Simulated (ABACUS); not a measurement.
**Band-structure run of VClO (part 1 of 2)**

- system: VClO (Pmmn, 6 atoms in the cell)
- method: Kohn-Sham DFT of a periodic cell, r2SCAN, SG15 ONCV 1.2 PBE, spin-polarised (ABACUS 3.10.1)

The structure derives from an entry of the Crystallography Open Database. It belongs to a series of runs on one base structure; here: bands on the converged density.

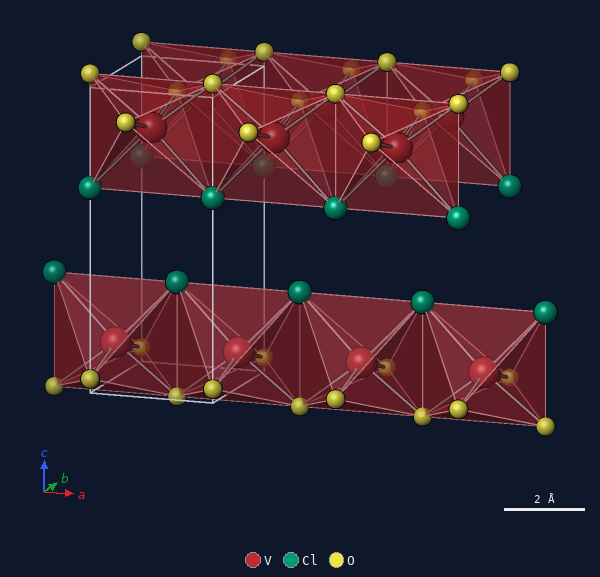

The structure (polyhedral view of the cell of the calculation, repeated 3 × 1 × 1, seen slightly off an axis; polyhedra are completed across the faces of the cell). An atom can appear more than once, as a periodic image.

**Results in brief**

| quantity | value |
| --- | --- |
| outcome | converged |
| space group (tolerance 0.01 Å) | Pmmn (59) |
| electrons treated | 52 |
| Fermi energy | 7.184 eV |
| gap on the band path | 0.04 eV |
| net moment of the cell | 4.00 μB |
| integrated absolute moment | 4.21 μB |
| hardware | 4 threads of Intel Xeon (Granite Rapids), 32 GiB of memory available, shared host |

**Input**
```
INPUT_PARAMETERS
suffix              VClO
calculation         nscf
basis_type          pw
pseudo_dir          ./
symmetry            -1
dft_functional      MGGA_X_R2SCAN+MGGA_C_R2SCAN
ecutwfc             97.0
pseudo_rcut         7
nspin               2
nbands              40
ks_solver           dav
smearing_method     fd
smearing_sigma      0.00367493
scf_thr             1e-08
scf_nmax            100
mixing_type         broyden
mixing_beta         0.4
mixing_tau          1
init_chg            file
pw_diag_thr         1e-07
out_band            1
kpar                4
```

**File STRU**
```
ATOMIC_SPECIES
V 50.9415 V_ONCV_PBE-1.2.upf
Cl 35.4500 Cl_ONCV_PBE-1.2.upf
O 15.9990 O_ONCV_PBE-1.2.upf

LATTICE_CONSTANT
1.8897261246

LATTICE_VECTORS
3.3000000000 0.0000000000 0.0000000000
0.0000000000 3.7800000000 0.0000000000
0.0000000000 0.0000000000 7.9100000000

ATOMIC_POSITIONS
Direct

V
0.0
2
0.5000000000 0.0000000000 0.8852000000 1 1 1 mag 2
0.0000000000 0.5000000000 0.1148000000 1 1 1 mag 2

Cl
0.0
2
0.0000000000 0.0000000000 0.6721000000 1 1 1 mag 0
0.5000000000 0.5000000000 0.3279000000 1 1 1 mag 0

O
0.0
2
0.0000000000 0.0000000000 0.0458000000 1 1 1 mag 0
0.5000000000 0.5000000000 0.9542000000 1 1 1 mag 0
```

**File KPT**
```
K_POINTS
16
Line
0.00000000 0.00000000 0.00000000 6 // G
0.50000000 0.00000000 0.00000000 6 // X
0.50000000 0.50000000 0.00000000 6 // S
0.00000000 0.50000000 0.00000000 6 // Y
0.00000000 0.00000000 0.00000000 6 // G
0.00000000 0.00000000 0.50000000 6 // Z
0.50000000 0.00000000 0.50000000 6 // U
0.50000000 0.50000000 0.50000000 6 // R
0.00000000 0.50000000 0.50000000 6 // T
0.00000000 0.00000000 0.50000000 1 // Z
0.00000000 0.50000000 0.00000000 6 // Y
0.00000000 0.50000000 0.50000000 1 // T
0.50000000 0.00000000 0.50000000 6 // U
0.50000000 0.00000000 0.00000000 1 // X
0.50000000 0.50000000 0.00000000 6 // S
0.50000000 0.50000000 0.50000000 1 // R
```

Launch command:
```bash
OMP_NUM_THREADS=1 mpirun -np 4 abacus > log
```

**Log**
```
ABACUS v3.10.1

               Atomic-orbital Based Ab-initio Computation at UStc

 ------------------------------------------------------------------------------------

 READING GENERAL INFORMATION
                           global_out_dir = OUT.VClO/
                           global_in_card = INPUT
                               pseudo_dir = ./
                              orbital_dir =
                                    DSIZE = 4
                                    GSIZE = 1

 READING UNITCELL INFORMATION
                                    ntype = 3
                  lattice constant (Bohr) = 1.88973
              lattice constant (Angstrom) = 1

 READING ATOM TYPE 1
                               atom label = V
                      L=0, number of zeta = 1
                      L=1, number of zeta = 1
                      L=2, number of zeta = 1
             number of atom for this type = 2
               magnetization of element 1 = 2

 READING ATOM TYPE 2
                               atom label = Cl
                      L=0, number of zeta = 1
                      L=1, number of zeta = 1
                      L=2, number of zeta = 1
             number of atom for this type = 2
               magnetization of element 2 = 0

 READING ATOM TYPE 3
                               atom label = O
                      L=0, number of zeta = 1
                      L=1, number of zeta = 1
                      L=2, number of zeta = 1
             number of atom for this type = 2
               magnetization of element 3 = 0

                        TOTAL ATOM NUMBER = 6
DIRECT COORDINATES
    atom                   x                   y                   z     mag                  vx                  vy                  vz
taud_V1            0.5000000000        0.0000000000        0.8852000000  2.0000        0.0000000000        0.0000000000        0.0000000000
taud_V2            0.0000000000        0.5000000000        0.1148000000  2.0000        0.0000000000        0.0000000000        0.0000000000
taud_Cl1            0.0000000000        0.0000000000        0.6721000000  0.0000        0.0000000000        0.0000000000        0.0000000000
taud_Cl2            0.5000000000        0.5000000000        0.3279000000  0.0000        0.0000000000        0.0000000000        0.0000000000
taud_O1            0.0000000000        0.0000000000        0.0458000000  0.0000        0.0000000000        0.0000000000        0.0000000000
taud_O2            0.5000000000        0.5000000000        0.9542000000  0.0000        0.0000000000        0.0000000000        0.0000000000

                          Volume (Bohr^3) = 665.854
                             Volume (A^3) = 98.6692

 Lattice vectors: (Cartesian coordinate: in unit of a_0)
                 +3.3                  +0                  +0
                   +0               +3.78                  +0
                   +0                  +0               +7.91
 Reciprocal vectors: (Cartesian coordinate: in unit of 2 pi/a_0)
             +0.30303                  -0                  +0
                   -0            +0.26455                  -0
                   +0                  -0           +0.126422
 The esolver type has been set to : ksdft_pw

                PAO radial cut off (Bohr) = 7

 Read in pseudopotential file is V_ONCV_PBE-1.2.upf
                     pseudopotential type = NC
          exchange-correlation functional = PBE
                 nonlocal core correction = 0
                        valence electrons = 13
                                     lmax = 2
                           number of zeta = 0
                     number of projectors = 6
                           L of projector = 0
                           L of projector = 0
                           L of projector = 1
                           L of projector = 1
                           L of projector = 2
                           L of projector = 2
 XC functional updated to : MGGA_X_R2SCAN+MGGA_C_R2SCAN
          exchange-correlation functional = MGGA_X_R2SCAN+MGGA_C_R2SCAN
                PAO radial cut off (Bohr) = 7

 Read in pseudopotential file is Cl_ONCV_PBE-1.2.upf
                     pseudopotential type = NC
          exchange-correlation functional = PBE
                 nonlocal core correction = 0
                        valence electrons = 7
                                     lmax = 1
                           number of zeta = 0
                     number of projectors = 4
                           L of projector = 0
                           L of projector = 0
                           L of projector = 1
                           L of projector = 1
 XC functional updated to : MGGA_X_R2SCAN+MGGA_C_R2SCAN
          exchange-correlation functional = MGGA_X_R2SCAN+MGGA_C_R2SCAN
                PAO radial cut off (Bohr) = 7

 Read in pseudopotential file is O_ONCV_PBE-1.2.upf
                     pseudopotential type = NC
          exchange-correlation functional = PBE
                 nonlocal core correction = 0
                        valence electrons = 6
                                     lmax = 1
                           number of zeta = 0
                     number of projectors = 4
                           L of projector = 0
                           L of projector = 0
                           L of projector = 1
                           L of projector = 1
 XC functional updated to : MGGA_X_R2SCAN+MGGA_C_R2SCAN
          exchange-correlation functional = MGGA_X_R2SCAN+MGGA_C_R2SCAN
     initial pseudo atomic orbital number = 0
 The readin total magnetization is 4

 SETUP THE ELECTRONS NUMBER
             electron number of element V = 13
       total electron number of element V = 26
            electron number of element Cl = 7
      total electron number of element Cl = 14
             electron number of element O = 6
       total electron number of element O = 12
            AUTOSET number of electrons:  = 52
                           occupied bands = 26
                                   NBANDS = 40
                                   NLOCAL = 54

%%%%%%%%%%%%%%%%%%%%%%%%%%%%%%%%%%%%%%%%%%%%%%%%%%%%%%%%%%%%%%%%%%%%%%%%%%%%%%%%%%%%%%%%%%%%%%%%%%%%%%%%%%
 Warning: the number of valence electrons in pseudopotential > 5 for V: [Ar] 3d3 4s2
 Pseudopotentials with additional electrons can yield (more) accurate outcomes, but may be less efficient.
 If you're confident that your chosen pseudopotential is appropriate, you can safely ignore this warning.
%%%%%%%%%%%%%%%%%%%%%%%%%%%%%%%%%%%%%%%%%%%%%%%%%%%%%%%%%%%%%%%%%%%%%%%%%%%%%%%%%%%%%%%%%%%%%%%%%%%%%%%%%%

 SETUP THE PLANE WAVE BASIS
 energy cutoff for charge/potential (unit:Ry) = 388
            fft grid for charge/potential = [ 40, 45, 96 ]
                        fft grid division = [ 1, 1, 1 ]
        big fft grid for charge/potential = [ 40, 45, 96 ]
                                     nbxx = 172800
                                     nrxx = 172800

 SETUP PLANE WAVES FOR CHARGE/POTENTIAL
                    number of plane waves = 85951
                         number of sticks = 1375

 PARALLEL PW FOR CHARGE/POTENTIAL
     PROC   COLUMNS(POT)             PW
        1           1375          85951
 --------------- sum -------------------
        1           1375          85951
                            number of |g| = 11709
                                  max |g| = 35.0938
                                  min |g| = 0

----------- Double Check Mixing Parameters Begin ------------
mixing_type: broyden
mixing_beta: 0.4
mixing_gg0: 1
mixing_gg0_min: 0.1
mixing_beta_mag: 1.6
mixing_gg0_mag: 0
mixing_ndim: 8
----------- Double Check Mixing Parameters End ------------

 SETUP K-POINTS
                                    nspin = 2
                                   nkstot = 76
K-POINTS DIRECT COORDINATES
 KPOINTS    DIRECT_X    DIRECT_Y    DIRECT_Z  WEIGHT
       1  0.00000000  0.00000000  0.00000000  1.0000
       2  0.08333333  0.00000000  0.00000000  1.0000
       3  0.16666667  0.00000000  0.00000000  1.0000
       4  0.25000000  0.00000000  0.00000000  1.0000
       5  0.33333333  0.00000000  0.00000000  1.0000
       6  0.41666667  0.00000000  0.00000000  1.0000
       7  0.50000000  0.00000000  0.00000000  1.0000
       8  0.50000000  0.08333333  0.00000000  1.0000
       9  0.50000000  0.16666667  0.00000000  1.0000
      10  0.50000000  0.25000000  0.00000000  1.0000
      11  0.50000000  0.33333333  0.00000000  1.0000
      12  0.50000000  0.41666667  0.00000000  1.0000
      13  0.50000000  0.50000000  0.00000000  1.0000
      14  0.41666667  0.50000000  0.00000000  1.0000
      15  0.33333333  0.50000000  0.00000000  1.0000
      16  0.25000000  0.50000000  0.00000000  1.0000
      17  0.16666667  0.50000000  0.00000000  1.0000
      18  0.08333333  0.50000000  0.00000000  1.0000
      19  0.00000000  0.50000000  0.00000000  1.0000
      20  0.00000000  0.41666667  0.00000000  1.0000
      21  0.00000000  0.33333333  0.00000000  1.0000
      22  0.00000000  0.25000000  0.00000000  1.0000
      23  0.00000000  0.16666667  0.00000000  1.0000
      24  0.00000000  0.08333333  0.00000000  1.0000
      25  0.00000000  0.00000000  0.00000000  1.0000
      26  0.00000000  0.00000000  0.08333333  1.0000
      27  0.00000000  0.00000000  0.16666667  1.0000
      28  0.00000000  0.00000000  0.25000000  1.0000
      29  0.00000000  0.00000000  0.33333333  1.0000
      30  0.00000000  0.00000000  0.41666667  1.0000
[... 46 further k points ...]

           k-point number in this process = 19
       minimum distributed K point number = 19
                             nks(nspin=2) = 38
                          nkstot(nspin=2) = 152

[... K-POINTS CARTESIAN COORDINATES: 38 rows ...]

[... K-POINTS DIRECT COORDINATES: 38 rows ...]

 SETUP PLANE WAVES FOR WAVE FUNCTIONS
     energy cutoff for wavefunc (unit:Ry) = 97
              fft grid for wave functions = [ 40, 45, 96 ]
                    number of plane waves = 13081
                         number of sticks = 391

 PARALLEL PW FOR WAVE FUNCTIONS
     PROC   COLUMNS(POT)             PW
        1            391          13081
 --------------- sum -------------------
        1            391          13081

 SETUP NONLOCAL PSEUDOPOTENTIALS IN PLANE WAVE BASIS
 V non-local projectors:
 projector 1 L=0
 projector 2 L=0
 projector 3 L=1
 projector 4 L=1
 projector 5 L=2
 projector 6 L=2
 Cl non-local projectors:
 projector 1 L=0
 projector 2 L=0
 projector 3 L=1
 projector 4 L=1
 O non-local projectors:
 projector 1 L=0
 projector 2 L=0
 projector 3 L=1
 projector 4 L=1
      TOTAL NUMBER OF NONLOCAL PROJECTORS = 68

 Init Non-Local PseudoPotential table :
 Init Non-Local-Pseudopotential done.

                                     npwx = 10782

 -------------------------------------------
 NONSELF-CONSISTENT
```
